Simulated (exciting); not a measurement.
Consider RbAlF4, space group P4/mmm.

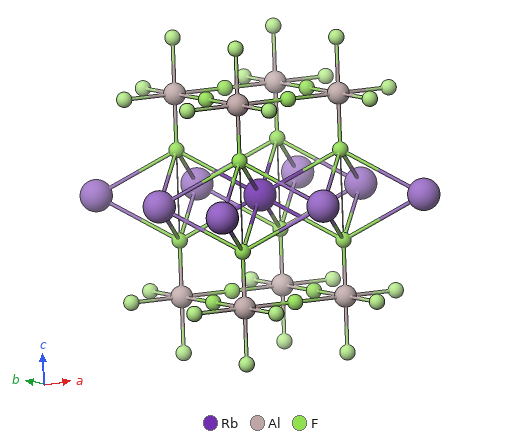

The structure (rubidium purple, aluminium light grey, fluorine green). Some periodic images of atoms are drawn too.

```xyz
6
Lattice="3.6586 0.0000 0.0000 0.0000 3.6586 0.0000 0.0000 0.0000 6.3061" Properties=species:S:1:pos:R:3 pbc="T T T"
Rb    1.8293    1.8293    3.1530
Al    0.0000    0.0000    0.0000
F     0.0000    0.0000    4.5593
F     0.0000    0.0000    1.7468
F     0.0000    1.8293    0.0000
F     1.8293    0.0000    0.0000
```

Absorber: atom 2, with 2 F at 1.75 Å and 4 F at 1.83 Å (distorted octahedral, site symmetry 4/mmm). Method: exciting, all-electron LAPW+lo, LDA, exchange and screened direct term (singlet BSE), 4×4×2 shifted k points, 35 conduction bands, |G+q| up to 3 bohr⁻¹, full RPA screening with nempty = 62, Lorentzian half width 0.45 eV.

Predict the Al K near-edge structure at this level.

Bound core exciton? Yes on this mesh: the first bright state (over 5 % of the brightest) lies at -0.68 eV from the Kohn–Sham onset and at -1.23 eV from the lowest bare transition of its own mesh; weaker or dark states reach down to -2.68 eV. Maxima (height): 2.3 eV (1.00), 4.5 eV (0.82) and 8.4 eV (0.16).

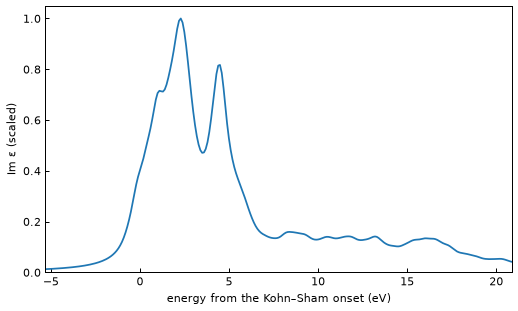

Energy from the Kohn–Sham onset, core level to the lowest empty state found on the meshes used; Im ε in relative units.

A mesh of 32 points doesn't converge binding energies, and fine structure above the first lines is partly noise of the mesh. Exchange and the short-range direct term aren't converged in the kernel cutoff. The zero comes from the unshifted 4×4×3 ground-state mesh; it is exact only where the band minimum lies on that mesh. The Kohn–Sham onset, 1502 eV, is no photon energy (tabulated edge of the element: 1559 eV): the scale needs a rigid shift. Bands and screening come from semilocal DFT, whose small gap overscreens. Vibrations and energy-dependent lifetimes are left out. The structure is a published determination, not relaxed.

Measured cost of this study's runs, whether or not they are used above (exciting, LDA, LAPW, RbAlF4, 6 atoms), all on 2 MPI ranks of Intel Xeon at 2.50GHz (Skylake/Cascade Lake), shared host:

| run | k-mesh | empty bands | runs | wall time |
| --- | --- | --- | --- | --- |
| SCF | 4×4×3 | – | 2 | 13 to 16 min each |
| core-level BSE | 4×4×2 | 35 | 1 | 59 min |

Each time is that of one step. Some steps read the files of earlier runs, which need not all be listed here.

[Banner, clock and machine lines of the logs are left out without a mark of their own.]

[Logs are printed without paths, hosts, clocks, repeated set-up lines and the standing remarks that a program may print on its own settings, such as how far it seeks lower states.]

[Hosts, paths, dates, database ids (printed as entryN), source tags and the programs' standing remarks are cut or masked in the printed files.]
